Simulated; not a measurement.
**Single-point calculation, with input and output: KSrNbBiO6**

- system: KSrNbBiO6 (P1, 10 atoms in the cell)
- method: DFT PBE, scalar-relativistic, plane waves, PAW, no spin polarisation

The structure derives from a Materials Project entry. Figures and captions count atoms from 1; the log counts them from 0 in places.

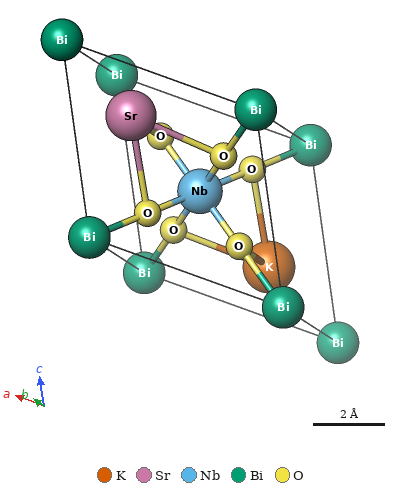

The structure (ball-and-stick view of the cell of the calculation, seen at an oblique angle). An atom can appear more than once, as a periodic image.

Summary:

| quantity | value |
| --- | --- |
| outcome | converged |
| space group (tolerance 0.01 Å) | P1 (1) |
| electrons treated | 83 |
| free energy | −25441.4251 eV |
| Fermi energy | 8.543 eV |
| gap on the k-point mesh | none (metallic) |
| pressure | −0.53 GPa |
| largest force (length of the vector) | 2.058 eV/Å |
| hardware | 2 threads of Arm Neoverse N1, 98 GiB of memory available, shared host |
| wall time | 2.6 min (CPU time 5.1 min) |
| peak memory | 0.86 GiB |

Notes:

Spin–orbit coupling is left out, which matters for Bi. The cell holds an odd number of electrons but the run has no spin polarisation, so a band is left half filled.

Input:
```yaml
crystal:
  lattice:
    - [0.0, 4.23232694, 4.23232694]
    - [4.23232694, 0.0, 4.23232694]
    - [4.23232694, 4.23232694, 0.0]
  atoms:
    - { symbol: K, position: [0.25, 0.25, 0.25] }
    - { symbol: Sr, position: [0.75, 0.75, 0.75] }
    - { symbol: Nb, position: [0.5, 0.5, 0.5] }
    - { symbol: Bi, position: [0.0, 0.0, 0.0] }
    - { symbol: O, position: [0.737135, 0.262865, 0.262865] }
    - { symbol: O, position: [0.2842286756, 0.7263488451, 0.7141345215] }
    - { symbol: O, position: [0.737135, 0.737135, 0.262865] }
    - { symbol: O, position: [0.262865, 0.262865, 0.737135] }
    - { symbol: O, position: [0.262865, 0.737135, 0.262865] }
    - { symbol: O, position: [0.737135, 0.262865, 0.737135] }
basis:
  ecutwfc: 420
  fft_grid_basis: typed
kpoints:
  mp_grid: { grid: [6, 6, 6] }
hamiltonian:
  xc: pbe
  pseudopotentials: { kind: paw }
scf:
  occupations: { method: gaussian, width: 0.05 }
output:
  forces: true
  stress: true
  eigenvalues: true
  bader: true
  write_density: true
  volumetric_format: npy
```

Run as:
```bash
dft run input.yaml --threads 2 --pin off --max-ram 4096MiB --backend cpu --events-out ev --progress --plain --runs-dir out
```

Output:
```
Engine: dft, aarch64-unknown-linux-gnu
Pseudopotentials: kind: paw
Pseudopotential: K, paw, valence charge 9, recommended cutoff 420 eV (normal), K.paw
Pseudopotential: Sr, paw, valence charge 10, recommended cutoff 420 eV (normal), Sr.paw
Pseudopotential: Nb, paw, valence charge 13, recommended cutoff 420 eV (normal), Nb.paw
Pseudopotential: Bi, paw, valence charge 15, recommended cutoff 420 eV (normal), Bi.paw
Pseudopotential: O, paw, valence charge 6, recommended cutoff 420 eV (normal), O.paw
Functional definition: PBE
  parameter kappa = 0.804
  parameter beta = 0.06672455060314922
  exchange = pbe_x(kappa = kappa, mu = beta*pi^2/3)
  correlation = pbe_c(beta = beta)
Crystal: 10 atoms, lattice volume = 151.624 Å³
Basis set: ecut = 420 eV, 2975 PW (Γ), exchange–correlation on 90×90×90 points (8 copies of the dense FFT grid, shifted against one another)
Bands: 52, of which v1, the nominal top of the filled ones, is band 42 counted from 1 (41 counted from 0)
Symmetry: 1 space group operations
Space group: P1 (ITA 1), of the structure as read, at distance tolerance 5.3e-5 Å
k-points: 112 of 216 (time reversal used)
Non-local potential: K, projectors of the file, l = 0: 3, l = 1: 2, l = 2: 2
Non-local potential: Sr, projectors of the file, l = 0: 3, l = 1: 2, l = 2: 2
Non-local potential: Nb, projectors of the file, l = 0: 3, l = 1: 2, l = 2: 2, l = 3: 1
Non-local potential: Bi, projectors of the file, l = 0: 2, l = 1: 2, l = 2: 2, l = 3: 2
Non-local potential: O, projectors of the file, l = 0: 2, l = 1: 2, l = 2: 1
PAW form: soft (Blöchl's): semilocal exchange-correlation on the pseudo side does not see the compensation charge
PAW one-centre angular grid: K, 110 points (default); XC on 64 Gauss nodes
PAW one-centre angular grid: Sr, 110 points (default); XC on 64 Gauss nodes
PAW one-centre angular grid: Nb, 590 points (default); XC on 64 Gauss nodes
PAW one-centre angular grid: Bi, 590 points (default); XC on 64 Gauss nodes
PAW one-centre angular grid: O, 110 points (default); XC on 64 Gauss nodes
Initial density: superposition of atomic densities (neutral atoms: chi_scale 0, normalization atom), corrected by the library's trained network
Initial wavefunctions: pseudopotential atomic-orbital guess
Functional: x = pbe(κ = 0.804, μ = 0.2195149727645171), c = pbe(β = 0.06672455060314922)
SCF iter   1: F=—  HF=-25441.431422 eV  |F-HF|=—  |Δ(HF+E_count)|=         —  Δρ=6.67e-3  dr2=3.71e-2  ethr=1.77e-3  ⟨swp⟩=8.5  Hψ=26431  notcnv=0  defer=65
preconditioner: auto → LDOS  [metal: Δε(μ)=0.017 eV  Ē_g=14.808 eV  σ=0.050 eV  W_gap=0.19  n_scr=50 (ndim 8)  ℏωp=25.4 eV  f_vac=0.019  D(μ)=3.46/eV (n_scr^D=14)  β→1.0]
SCF iter   2: F=—  HF=-25441.426306 eV  |F-HF|=—  |Δ(HF+E_count)|=   5.12e-3  Δρ=2.09e-3  dr2=5.96e-3  ethr=4.47e-5  ⟨swp⟩=2.6  Hψ=11566  notcnv=0  defer=443
SCF iter   3: F=—  HF=-25441.425633 eV  |F-HF|=—  |Δ(HF+E_count)|=   6.73e-4  Δρ=1.37e-3  dr2=2.71e-3  ethr=7.18e-6  ⟨swp⟩=2.0  Hψ=9777  notcnv=0  defer=443
SCF iter   4: F=—  HF=-25441.425061 eV  |F-HF|=—  |Δ(HF+E_count)|=   5.72e-4  Δρ=3.81e-4  dr2=3.13e-4  ethr=3.26e-6  ⟨swp⟩=2.0  Hψ=9172  notcnv=0  defer=443
SCF iter   5: F=—  HF=-25441.424988 eV  |F-HF|=—  |Δ(HF+E_count)|=   7.24e-5  Δρ=2.24e-4  dr2=8.91e-5  ethr=3.77e-7  ⟨swp⟩=2.0  Hψ=9146  notcnv=0  defer=443
SCF iter   6: F=—  HF=-25441.425112 eV  |F-HF|=—  |Δ(HF+E_count)|=   1.23e-4  Δρ=1.08e-4  dr2=1.82e-5  ethr=1.07e-7  ⟨swp⟩=2.0  Hψ=7251  notcnv=0  defer=448
SCF iter   7: F=—  HF=-25441.425108 eV  |F-HF|=—  |Δ(HF+E_count)|=   4.16e-6  Δρ=5.25e-5  dr2=3.98e-6  ethr=2.19e-8  ⟨swp⟩=2.0  Hψ=9341  notcnv=0  defer=448
SCF iter   8: F=—  HF=-25441.425107 eV  |F-HF|=—  |Δ(HF+E_count)|=   6.21e-7  Δρ=1.64e-5  dr2=3.56e-7  ethr=4.80e-9  ⟨swp⟩=2.0  Hψ=9689  notcnv=0  defer=448
SCF iter   9: F=-25441.425107 eV  HF=-25441.425107 eV  |F-HF|=1.07e-8  |Δ(HF+E_count)|=   7.36e-8  Δρ=4.14e-6  dr2=1.90e-8  ethr=1.20e-10  ⟨swp⟩=11.8  Hψ=28054  notcnv=0
SCF 1 converged in 9 iterations: F = -25441.425107 eV  dr2 = 1.90e-8
  greatest PAW one-centre occupation: 0.999 electrons in one spin orbital (limit 2), on the Nb atom at site 2 (counted from 0), in its partial waves of l = 0
```

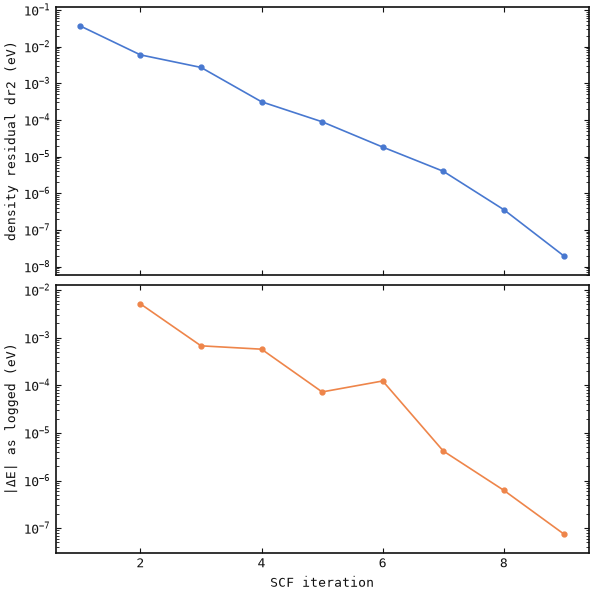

Convergence of the self-consistent field: density residual dr2 and size of the energy change against the SCF iteration. The residual falls at every step.

```
SCF converged after 9 iterations
Free energy (F): -25441.425107 eV
Harris-Foulkes:  -25441.425107 eV  (|F-HF|=1.07e-8)
Internal energy: -25441.420556 eV  (E = F + TS)
E sigma→0 (E₀):  -25441.422831 eV
Entropy (-TS):   -0.004551 eV (-0.455 meV/atom)
Fermi energy:    8.542697 eV
--- Per-component energies (eV) ---
  E_band       = -433.025087
  E_kinetic    = 2241.802756
  E_local      = -5755.362532  (includes V_loc(G=0)·N_el)
  E_nonlocal   = 1183.421340
  E_hartree    = 1912.602013
  E_xc         = -1078.922516
  E_vxc        = -1250.045587  (∫ρ·V_xc dr)
  E_paw        = -18161.312758  (= ΣΔE_a)
  E_vpaw       = -678.061504  (= ΣTr[D̂ρ^β])
  E_aug_tail   = 0.014086  (compensation charges beyond the density's cutoff)
  E_ewald      = -5783.662944
  E_smearing   = -0.004551  (= −TS)
  E_closure    = 0.000000  (closes the sum)
  Σ components = -25441.425107   (vs F -25441.425107, Δ=0.00e0)
--- Forces (eV/Å), atoms counted from 1 ---
  atom   1  K     -0.02171094     0.00893693    -0.00250503
  atom   2  Sr    -0.04174886    -0.03725398    -0.02093064
  atom   3  Nb    -0.91285628     0.00429515    -0.00501832
  atom   4  Bi     0.18957151     0.00090271    -0.00642814
  atom   5  O     -0.53910806    -0.00249750     0.01654968
  atom   6  O      2.05498279     0.04945274    -0.10358184
  atom   7  O     -0.26916775    -0.00795751     0.18183957
  atom   8  O     -0.09626111     0.00430679    -0.02968100
  atom   9  O     -0.19147475    -0.11413085    -0.00901829
  atom  10  O     -0.17225032     0.09395250    -0.02122780
  max |Σ_I F_I| component: 2.38e-5 eV/Å
--- Stress (GPa, compression-positive) ---
        1.108858      -0.003142      -0.145604
       -0.003142      -1.353412       0.148115
       -0.145604       0.148115      -1.349194
  P = ⅓ Tr σ = -0.5312 GPa (-5.312 kbar)
--- Band table (eV; the first three rows and the last of 112) ---
  k-point 0: bands = ["-46.7677", "-26.0499", "-23.0750", "-22.9239", "-22.9217", "-19.9037", "-14.0095", "-13.9875", "-13.8065", "-13.8060", "-13.7864", "-9.5045", "-8.3851", "-8.1684", "-8.1648", "-8.1490", "-8.0552", "-8.0329", "-8.0263", "-8.0237", "-3.4949", "-3.4766", "-3.4760", "-1.4407", "4.1540", "4.1833", "4.2562", "4.3696", "4.4161", "4.4304", "4.4698", "4.6323", "6.7444", "6.7578", "6.8319", "6.8953", "6.9182", "6.9639", "7.7314", "7.7591", "7.7684", "8.0268", "11.3833", "11.5896", "11.6137", "13.0733", "13.1242", "13.2468", "13.3041", "13.5634", "13.5783", "15.7226"]
  k-point 1: bands = ["-46.7677", "-26.0498", "-23.0751", "-22.9240", "-22.9218", "-19.9034", "-14.0079", "-13.9859", "-13.8062", "-13.8059", "-13.7862", "-9.4584", "-8.5260", "-8.4227", "-8.3613", "-8.0887", "-8.0687", "-7.8958", "-7.8562", "-7.8332", "-3.4792", "-3.4683", "-3.4564", "-1.2984", "3.5511", "3.6386", "3.9895", "4.3921", "4.4500", "4.6214", "5.0980", "5.1454", "6.4614", "6.6415", "6.6548", "6.8296", "6.9484", "6.9563", "7.5988", "7.6301", "7.7079", "8.4753", "11.4029", "11.6103", "11.6748", "13.1252", "13.2189", "13.2847", "13.7496", "13.7925", "13.8065", "15.4753"]
  k-point 2: bands = ["-46.7677", "-26.0498", "-23.0752", "-22.9240", "-22.9220", "-19.9028", "-14.0049", "-13.9828", "-13.8058", "-13.8057", "-13.7858", "-9.3183", "-8.7137", "-8.6649", "-8.6135", "-8.0873", "-8.0625", "-7.7703", "-7.6421", "-7.6355", "-3.4617", "-3.4523", "-3.4027", "-0.9942", "3.0700", "3.1645", "3.4771", "4.4677", "4.4962", "4.7023", "5.7887", "5.8040", "5.8739", "6.3529", "6.3859", "6.9387", "7.0042", "7.0481", "7.2884", "7.3249", "7.5688", "9.1017", "11.3477", "11.6400", "11.7209", "13.2460", "13.3417", "13.5511", "14.2620", "14.2865", "14.5310", "15.2139"]
  k-point 111: bands = ["-46.7677", "-26.0498", "-23.0753", "-22.9242", "-22.9218", "-19.9024", "-14.0034", "-13.9812", "-13.8061", "-13.8050", "-13.7857", "-9.1289", "-8.9660", "-8.7593", "-8.6812", "-8.0455", "-8.0440", "-7.7329", "-7.5953", "-7.5539", "-3.4628", "-3.4436", "-3.3616", "-0.8341", "2.8773", "2.9888", "3.2179", "4.4886", "4.5885", "4.7631", "5.6508", "5.9452", "6.0439", "6.3411", "6.3699", "6.9513", "7.0232", "7.1020", "7.1590", "7.1987", "7.4241", "9.3587", "11.2572", "11.5939", "11.7036", "13.2532", "13.3701", "13.7813", "14.4960", "14.5232", "14.7294", "15.2606"]
--- Bader charges: 10 sites ---
  site symbol  charge [e]  shift [e]
     0      K      0.8376     0.0000
     1     Sr      1.6465     0.0000
     2     Nb      2.7183     0.0041
     3     Bi      2.0920     0.0008
     4      O     -1.2328     0.0003
     5      O     -1.1826     0.0018
     6      O     -1.2186     0.0003
     7      O     -1.2207     0.0003
     8      O     -1.2197     0.0003
     9      O     -1.2199     0.0003
  estimated error of the sums over rays = 4.4e-4 e
```

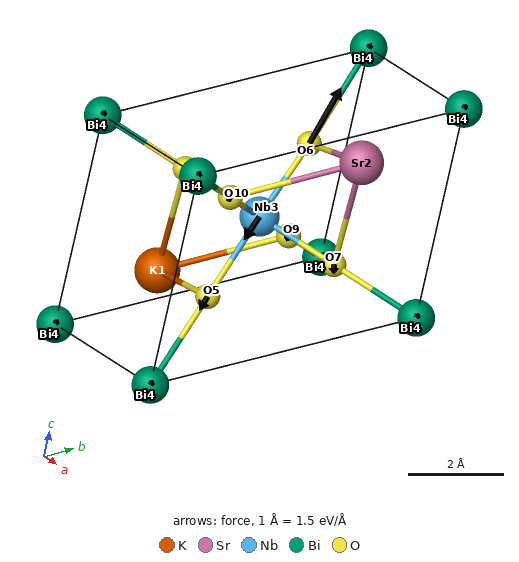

Forces on the atoms as black arrows (ball-and-stick view of the cell of the calculation, seen slightly off an axis; atoms are numbered from 1 in the order of the input); the smallest are left out. The largest act on O6 (2.06 eV/Å); Nb3 (0.91 eV/Å). The geometry is not a stationary point of this energy.
